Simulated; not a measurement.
## Run report: CH5GaN2, molecular dynamics (part 1 of 3)

System: CH5GaN2, SMILES N=[CH][GaH][NH2].
Method: RKS revPBE/6-31G*.

The geometry comes from this level: PBE0-D4/def2-TZVP. Figures and captions count atoms from 1; the log counts them from 0 in places.

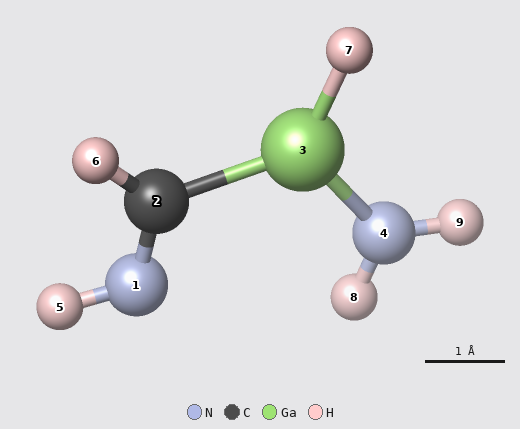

**Figure 1.** The structure as given in the input (ball-and-stick view, seen at a tilt; atoms are numbered from 1 in the order of the input). Sticks mark near contacts. Bond lengths as drawn: C–Ga 1.99 Å, C–H 1.10 Å, C–N 1.27 Å, Ga–H 1.56 Å, Ga–N 1.81 Å and H–N 1.00 to 1.02 Å.

Input file
```yaml
crystal:
  periodic: [false, false, false]
  atoms:
    - {symbol: N, position_ang: [-1.508380, 0.972403, 0.032646]}
    - {symbol: C, position_ang: [-0.291732, 1.309921, 0.184284]}
    - {symbol: Ga, position_ang: [1.046342, -0.153776, 0.061160]}
    - {symbol: N, position_ang: [0.276205, -1.755205, -0.257098]}
    - {symbol: H, position_ang: [-2.140096, 1.775029, 0.108417]}
    - {symbol: H, position_ang: [-0.009227, 2.357709, 0.372718]}
    - {symbol: H, position_ang: [2.596172, -0.036509, 0.207160]}
    - {symbol: H, position_ang: [-0.722762, -1.836367, -0.351830]}
    - {symbol: H, position_ang: [0.753468, -2.633204, -0.357437]}
basis:
  gaussian: {orbitals: "6-31G*"}
hamiltonian: {xc: {name: revPBE}}
md: {timestep: 0.5 fs, n_steps: 50, ensemble: nve, temperature: 1500, initial_velocities: maxwell_boltzmann, seed: 940}
```

Run on 2 CPU threads, shared host.

Launch command:
```bash
dft run in.yaml --threads 2 --pin off --events-out ev --progress --plain --max-ram 32768MiB --backend cpu
```

Log
```
Functional definition: revPBE
  name "revPBE"
  cite "Zhang & Yang, Phys. Rev. Lett. 80, 890 (1998) doi:10.1103/PhysRevLett.80.890"
  cite "Perdew, Burke & Ernzerhof, Phys. Rev. Lett. 77, 3865 (1996) doi:10.1103/PhysRevLett.77.3865"
  parameter kappa = 1.245
  parameter beta = 0.06672455060314922
  exchange = pbe_x(kappa = kappa, mu = beta*pi^2/3)
  correlation = pbe_c(beta = beta)
1139 factors; their error is unknown
mean field evaluation 1: about -56449.3628 eV, gradient 8.3e1 eV
mean field evaluation 2: about -56385.2613 eV, gradient 1.6e2 eV
mean field evaluation 4: about -56462.4325 eV, gradient 2.0e1 eV
mean field evaluation 8: about -56463.2936 eV, gradient 2.9e-1 eV
mean field evaluation 16: about -56463.2507 eV, gradient 2.1e-3 eV
mean field -56463.25068377 eV, -2074.9861904627 hartree, gradient 9.2e-6 eV, S^2 0.000000; 0 other end points of the search recorded, 0 dependent functions left out
the calculation of the forces begins
reference -56463.25073937 eV, -2074.9861925059 hartree; 28, 28 occupied and 62, 62 virtual orbitals, 1139 factors
md step     0: t =     0.00 fs  T =  1500.0 K  F+E_penalty+E_count = -56463.25068377 eV  E_kin = 1.357230 eV  conserved = -56461.89345378 eV  (30 SCF iters)
these checks for a lower state are left out or cut short: starts, cluster_reference, orbital_swaps, neighbouring_geometries, increment
1139 factors; their error is unknown
mean field -56463.23783287 eV, -2074.9857182009 hartree, gradient 7.1e-6 eV, S^2 0.000000; 0 other end points of the search recorded, 0 dependent functions left out
the calculation of the forces begins
reference -56463.23788847 eV, -2074.9857202440 hartree; 28, 28 occupied and 62, 62 virtual orbitals, 1139 factors
md step     1: t =     0.50 fs  T =  1489.0 K  F+E_penalty+E_count = -56463.23783287 eV  E_kin = 1.347234 eV  conserved = -56461.89059866 eV  (32 SCF iters)
[... from here on the SCF iterations and repeated set-up lines of each step are left out, up to the last step ...]
md step     2: t =     1.00 fs  T =  1374.3 K  F+E_penalty+E_count = -56463.13072276 eV  E_kin = 1.243533 eV  conserved = -56461.88718970 eV  (33 SCF iters)
md step     3: t =     1.50 fs  T =  1207.4 K  F+E_penalty+E_count = -56462.97700293 eV  E_kin = 1.092506 eV  conserved = -56461.88449683 eV  (33 SCF iters)
md step     4: t =     2.00 fs  T =  1032.4 K  F+E_penalty+E_count = -56462.81684677 eV  E_kin = 0.934107 eV  conserved = -56461.88273997 eV  (33 SCF iters)
md step     5: t =     2.50 fs  T =   879.6 K  F+E_penalty+E_count = -56462.67763056 eV  E_kin = 0.795915 eV  conserved = -56461.88171582 eV  (33 SCF iters)
md step     6: t =     3.00 fs  T =   767.7 K  F+E_penalty+E_count = -56462.57583465 eV  E_kin = 0.694657 eV  conserved = -56461.88117808 eV  (33 SCF iters)
md step     7: t =     3.50 fs  T =   706.4 K  F+E_penalty+E_count = -56462.52022001 eV  E_kin = 0.639205 eV  conserved = -56461.88101480 eV  (33 SCF iters)
md step     8: t =     4.00 fs  T =   698.5 K  F+E_penalty+E_count = -56462.51334437 eV  E_kin = 0.632043 eV  conserved = -56461.88130096 eV  (33 SCF iters)
md step     9: t =     4.50 fs  T =   738.6 K  F+E_penalty+E_count = -56462.55052247 eV  E_kin = 0.668262 eV  conserved = -56461.88226027 eV  (33 SCF iters)
md step    10: t =     5.00 fs  T =   809.7 K  F+E_penalty+E_count = -56462.61680316 eV  E_kin = 0.732656 eV  conserved = -56461.88414740 eV  (33 SCF iters)
md step    11: t =     5.50 fs  T =   880.9 K  F+E_penalty+E_count = -56462.68400149 eV  E_kin = 0.797044 eV  conserved = -56461.88695729 eV  (33 SCF iters)
md step    12: t =     6.00 fs  T =   909.1 K  F+E_penalty+E_count = -56462.71245554 eV  E_kin = 0.822601 eV  conserved = -56461.88985484 eV  (33 SCF iters)
md step    13: t =     6.50 fs  T =   856.6 K  F+E_penalty+E_count = -56462.66573341 eV  E_kin = 0.775108 eV  conserved = -56461.89062581 eV  (33 SCF iters)
md step    14: t =     7.00 fs  T =   726.2 K  F+E_penalty+E_count = -56462.54384645 eV  E_kin = 0.657073 eV  conserved = -56461.88677317 eV  (33 SCF iters)
md step    15: t =     7.50 fs  T =   590.7 K  F+E_penalty+E_count = -56462.41432917 eV  E_kin = 0.534475 eV  conserved = -56461.87985452 eV  (34 SCF iters)
md step    16: t =     8.00 fs  T =   557.8 K  F+E_penalty+E_count = -56462.38182181 eV  E_kin = 0.504712 eV  conserved = -56461.87710937 eV  (33 SCF iters)
md step    17: t =     8.50 fs  T =   667.8 K  F+E_penalty+E_count = -56462.48622839 eV  E_kin = 0.604253 eV  conserved = -56461.88197499 eV  (33 SCF iters)
md step    18: t =     9.00 fs  T =   849.5 K  F+E_penalty+E_count = -56462.65706215 eV  E_kin = 0.768674 eV  conserved = -56461.88838815 eV  (30 SCF iters)
md step    19: t =     9.50 fs  T =   998.8 K  F+E_penalty+E_count = -56462.79442877 eV  E_kin = 0.903733 eV  conserved = -56461.89069618 eV  (33 SCF iters)
md step    20: t =    10.00 fs  T =  1064.2 K  F+E_penalty+E_count = -56462.85231715 eV  E_kin = 0.962897 eV  conserved = -56461.88941986 eV  (33 SCF iters)
md step    21: t =    10.50 fs  T =  1052.4 K  F+E_penalty+E_count = -56462.83946316 eV  E_kin = 0.952223 eV  conserved = -56461.88724052 eV  (33 SCF iters)
md step    22: t =    11.00 fs  T =   992.0 K  F+E_penalty+E_count = -56462.78319624 eV  E_kin = 0.897553 eV  conserved = -56461.88564325 eV  (34 SCF iters)
md step    23: t =    11.50 fs  T =   907.5 K  F+E_penalty+E_count = -56462.70593342 eV  E_kin = 0.821166 eV  conserved = -56461.88476738 eV  (34 SCF iters)
md step    24: t =    12.00 fs  T =   814.3 K  F+E_penalty+E_count = -56462.62099665 eV  E_kin = 0.736781 eV  conserved = -56461.88421605 eV  (33 SCF iters)
md step    25: t =    12.50 fs  T =   722.4 K  F+E_penalty+E_count = -56462.53729311 eV  E_kin = 0.653652 eV  conserved = -56461.88364092 eV  (33 SCF iters)
md step    26: t =    13.00 fs  T =   642.2 K  F+E_penalty+E_count = -56462.46404873 eV  E_kin = 0.581093 eV  conserved = -56461.88295551 eV  (33 SCF iters)
md step    27: t =    13.50 fs  T =   585.4 K  F+E_penalty+E_count = -56462.41198348 eV  E_kin = 0.529660 eV  conserved = -56461.88232349 eV  (33 SCF iters)
md step    28: t =    14.00 fs  T =   562.3 K  F+E_penalty+E_count = -56462.39083883 eV  E_kin = 0.508778 eV  conserved = -56461.88206111 eV  (34 SCF iters)
md step    29: t =    14.50 fs  T =   577.0 K  F+E_penalty+E_count = -56462.40463305 eV  E_kin = 0.522101 eV  conserved = -56461.88253216 eV  (33 SCF iters)
md step    30: t =    15.00 fs  T =   621.6 K  F+E_penalty+E_count = -56462.44641590 eV  E_kin = 0.562415 eV  conserved = -56461.88400114 eV  (32 SCF iters)
md step    31: t =    15.50 fs  T =   672.6 K  F+E_penalty+E_count = -56462.49498693 eV  E_kin = 0.608626 eV  conserved = -56461.88636112 eV  (33 SCF iters)
md step    32: t =    16.00 fs  T =   695.4 K  F+E_penalty+E_count = -56462.51786259 eV  E_kin = 0.629181 eV  conserved = -56461.88868128 eV  (33 SCF iters)
md step    33: t =    16.50 fs  T =   660.6 K  F+E_penalty+E_count = -56462.48673228 eV  E_kin = 0.597767 eV  conserved = -56461.88896480 eV  (33 SCF iters)
md step    34: t =    17.00 fs  T =   576.0 K  F+E_penalty+E_count = -56462.40663216 eV  E_kin = 0.521140 eV  conserved = -56461.88549219 eV  (33 SCF iters)
md step    35: t =    17.50 fs  T =   503.7 K  F+E_penalty+E_count = -56462.33607924 eV  E_kin = 0.455723 eV  conserved = -56461.88035660 eV  (34 SCF iters)
md step    36: t =    18.00 fs  T =   521.6 K  F+E_penalty+E_count = -56462.35147434 eV  E_kin = 0.471946 eV  conserved = -56461.87952862 eV  (33 SCF iters)
md step    37: t =    18.50 fs  T =   640.4 K  F+E_penalty+E_count = -56462.46419049 eV  E_kin = 0.579457 eV  conserved = -56461.88473300 eV  (31 SCF iters)
md step    38: t =    19.00 fs  T =   782.5 K  F+E_penalty+E_count = -56462.59828007 eV  E_kin = 0.707983 eV  conserved = -56461.89029694 eV  (32 SCF iters)
md step    39: t =    19.50 fs  T =   857.8 K  F+E_penalty+E_count = -56462.66765028 eV  E_kin = 0.776151 eV  conserved = -56461.89149963 eV  (34 SCF iters)
md step    40: t =    20.00 fs  T =   836.7 K  F+E_penalty+E_count = -56462.64595249 eV  E_kin = 0.757024 eV  conserved = -56461.88892828 eV  (33 SCF iters)
md step    41: t =    20.50 fs  T =   750.0 K  F+E_penalty+E_count = -56462.56400230 eV  E_kin = 0.678608 eV  conserved = -56461.88539414 eV  (33 SCF iters)
md step    42: t =    21.00 fs  T =   649.5 K  F+E_penalty+E_count = -56462.47060653 eV  E_kin = 0.587648 eV  conserved = -56461.88295838 eV  (34 SCF iters)
md step    43: t =    21.50 fs  T =   573.2 K  F+E_penalty+E_count = -56462.40087371 eV  E_kin = 0.518668 eV  conserved = -56461.88220589 eV  (33 SCF iters)
md step    44: t =    22.00 fs  T =   534.1 K  F+E_penalty+E_count = -56462.36588478 eV  E_kin = 0.483277 eV  conserved = -56461.88260760 eV  (33 SCF iters)
md step    45: t =    22.50 fs  T =   526.2 K  F+E_penalty+E_count = -56462.35941200 eV  E_kin = 0.476143 eV  conserved = -56461.88326946 eV  (34 SCF iters)
md step    46: t =    23.00 fs  T =   538.4 K  F+E_penalty+E_count = -56462.37073507 eV  E_kin = 0.487138 eV  conserved = -56461.88359724 eV  (32 SCF iters)
md step    47: t =    23.50 fs  T =   563.8 K  F+E_penalty+E_count = -56462.39362228 eV  E_kin = 0.510094 eV  conserved = -56461.88352855 eV  (33 SCF iters)
md step    48: t =    24.00 fs  T =   601.5 K  F+E_penalty+E_count = -56462.42766827 eV  E_kin = 0.544283 eV  conserved = -56461.88338514 eV  (34 SCF iters)
md step    49: t =    24.50 fs  T =   652.3 K  F+E_penalty+E_count = -56462.47385494 eV  E_kin = 0.590243 eV  conserved = -56461.88361145 eV  (32 SCF iters)
these checks for a lower state are left out or cut short: starts, cluster_reference, orbital_swaps, neighbouring_geometries, increment
1139 factors; their error is unknown
mean field -56462.52816805 eV, -2074.9596384996 hartree, gradient 9.4e-6 eV, S^2 0.000000; 0 other end points of the search recorded, 0 dependent functions left out
the calculation of the forces begins
reference -56462.52822310 eV, -2074.9596405228 hartree; 28, 28 occupied and 62, 62 virtual orbitals, 1139 factors
1139 factors; their error is unknown
mean field evaluation 416: about -56449.3129 eV, gradient 8.0e1 eV
mean field -56462.52816805 eV, -2074.9596384996 hartree, gradient 2.4e-5 eV, S^2 0.000000; 1 other end points of the search recorded, 0 dependent functions left out
the calculation of the forces begins
reference -56462.52822310 eV, -2074.9596405228 hartree; 28, 28 occupied and 62, 62 virtual orbitals, 1139 factors
md step    50: t =    25.00 fs  T =   711.3 K  F+E_penalty+E_count = -56462.52816805 eV  E_kin = 0.643604 eV  conserved = -56461.88456418 eV  (31 SCF iters)
```

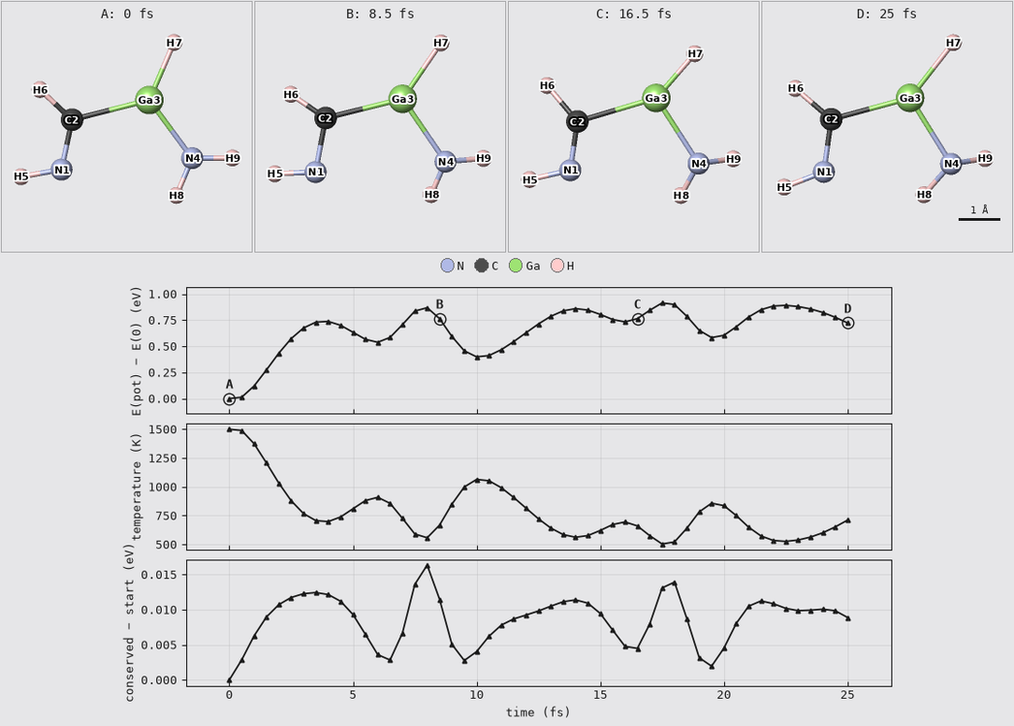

**Figure 2.** Frames of the molecular dynamics (ball-and-stick, seen on its broad side) above the curves, on which the letters mark them. The trajectory kept here has 51 frames over 25 fs. The temperature starts at 1500 K, ranges from 504 to 1500 K and averages 637 K over the second half. The potential energy ends 0.723 eV above its first value. The conserved quantity stays within 0.016 eV. After an unweighted best fit of the last frame on the first, the root-mean-square displacement is 0.28 Å.

```
Total energy: -56462.52822310 eV, -2074.9596405228 hartree
Atom 0 at    -1.550237     0.889331     0.032746 Å, force     1.601720     0.301787     0.344401 eV/Å
Atom 1 at    -0.312790     1.338456     0.194933 Å, force    -1.821164     1.356516    -0.808714 eV/Å
Atom 2 at     1.090862    -0.133807     0.061809 Å, force     0.500630    -1.471554     0.356758 eV/Å
Atom 3 at     0.131918    -1.798640    -0.199993 Å, force    -0.315472     0.474736    -2.149040 eV/Å
Atom 4 at    -2.347884     1.584225    -0.003004 Å, force     1.050600     0.029724     0.097674 eV/Å
Atom 5 at    -0.054672     2.494312     0.181752 Å, force    -0.377892    -1.620274     0.279719 eV/Å
Atom 6 at     2.798478    -0.451805     0.369537 Å, force    -1.498427     0.618956    -0.282609 eV/Å
Atom 7 at    -0.843505    -1.532316    -0.640688 Å, force     2.102344    -0.757728     0.874453 eV/Å
Atom 8 at     0.683254    -2.431067    -0.895287 Å, force    -1.242339     1.067839     1.287358 eV/Å
Dipole moment:    -0.053264     0.438315    -0.292200 e Å
```

Trajectory as extended XYZ (Å, eV, eV/Å), 51 frames, from step=0 to step=50
```
9
Properties=species:S:1:pos:R:3:forces:R:3 step=0 time_fs=0.0 energy=-56463.25068 temperature=1500.0
N    -1.5084    0.9724    0.0326   -1.1048  -0.9748  -0.2436
C    -0.2917    1.3099    0.1843    1.0004   0.2493   0.1203
Ga    1.0463   -0.1538    0.0612    0.1950   0.3751   0.0758
N     0.2762   -1.7552   -0.2571    0.0491  -0.0017   0.0034
H    -2.1401    1.7750    0.1084   -0.3679   0.5117   0.0512
H    -0.0092    2.3577    0.3727    0.2428   0.4035   0.0834
H     2.5962   -0.0365    0.2072    0.2512  -0.0150   0.0182
H    -0.7228   -1.8364   -0.3518   -0.5718  -0.0241  -0.0506
H     0.7535   -2.6332   -0.3574    0.3060  -0.5241  -0.0581
9
Properties=species:S:1:pos:R:3:forces:R:3 step=1 time_fs=0.5 energy=-56463.23783 temperature=1489.0
N    -1.5136    0.9694    0.0332   -0.3900  -0.8916  -0.2022
C    -0.2864    1.3085    0.1866    0.3045   0.6633   0.1104
Ga    1.0472   -0.1526    0.0609    0.5042   0.2694   0.1235
N     0.2748   -1.7576   -0.2550   -1.8818   0.2493  -0.1153
H    -2.1340    1.7806    0.0893   -0.4030   0.5275   0.0792
H    -0.0276    2.3806    0.3648    0.2540  -0.0938   0.0025
H     2.6248   -0.0563    0.2161   -0.1162  -0.0168  -0.0234
H    -0.7692   -1.8407   -0.3653    1.3164   0.1115   0.1375
H     0.7535   -2.6253   -0.3745    0.4119  -0.8188  -0.1123
9
Properties=species:S:1:pos:R:3:forces:R:3 step=2 time_fs=1.0 energy=-56463.13072 temperature=1374.3
N    -1.5189    0.9662    0.0336    0.2371  -0.7432  -0.1565
C    -0.2811    1.3071    0.1890   -0.3788   1.0608   0.0890
Ga    1.0481   -0.1514    0.0607    0.7772   0.1510   0.1654
N     0.2730   -1.7600   -0.2530   -3.1610   0.4304  -0.2027
H    -2.1289    1.7874    0.0703   -0.3859   0.4743   0.1019
H    -0.0454    2.4032    0.3570    0.2848  -0.5668  -0.0631
H     2.6531   -0.0762    0.2251   -0.4445  -0.0085  -0.0630
H    -0.8125   -1.8447   -0.3784    2.6140   0.1970   0.2916
H     0.7545   -2.6194   -0.3919    0.4570  -0.9949  -0.1626
9
Properties=species:S:1:pos:R:3:forces:R:3 step=3 time_fs=1.5 energy=-56462.97700 temperature=1207.4
N    -1.5242    0.9629    0.0341    0.7676  -0.5334  -0.1126
C    -0.2758    1.3060    0.1914   -1.0336   1.4119   0.0548
Ga    1.0490   -0.1502    0.0605    1.0102   0.0228   0.2010
N     0.2707   -1.7624   -0.2510   -3.8956   0.4936  -0.2706
H    -2.1247    1.7953    0.0517   -0.3223   0.3537   0.1237
H    -0.0625    2.4244    0.3489    0.3353  -0.9846  -0.1106
H     2.6804   -0.0961    0.2338   -0.7289   0.0078  -0.0997
H    -0.8495   -1.8483   -0.3908    3.4420   0.2463   0.4078
H     0.7565   -2.6159   -0.4096    0.4253  -1.0180  -0.1939
9
Properties=species:S:1:pos:R:3:forces:R:3 step=4 time_fs=2.0 energy=-56462.81685 temperature=1032.4
N    -1.5293    0.9596    0.0345    1.2047  -0.2752  -0.0755
C    -0.2708    1.3052    0.1938   -1.6448   1.6981   0.0085
Ga    1.0499   -0.1491    0.0603    1.2029  -0.1116   0.2304
N     0.2678   -1.7646   -0.2491   -4.2203   0.4228  -0.3372
H    -2.1213    1.8041    0.0333   -0.2251   0.1782   0.1484
H    -0.0788    2.4433    0.3406    0.4013  -1.3300  -0.1399
H     2.7060   -0.1160    0.2424   -0.9687   0.0304  -0.1327
H    -0.8783   -1.8513   -0.4022    3.9346   0.2722   0.4914
H     0.7596   -2.6148   -0.4279    0.3154  -0.8849  -0.1935
```

The run behind this (9 atoms in its input) took 58 s (wall time) on 2 threads of AMD EPYC 7R13. The machine was shared, and the program was a development build.
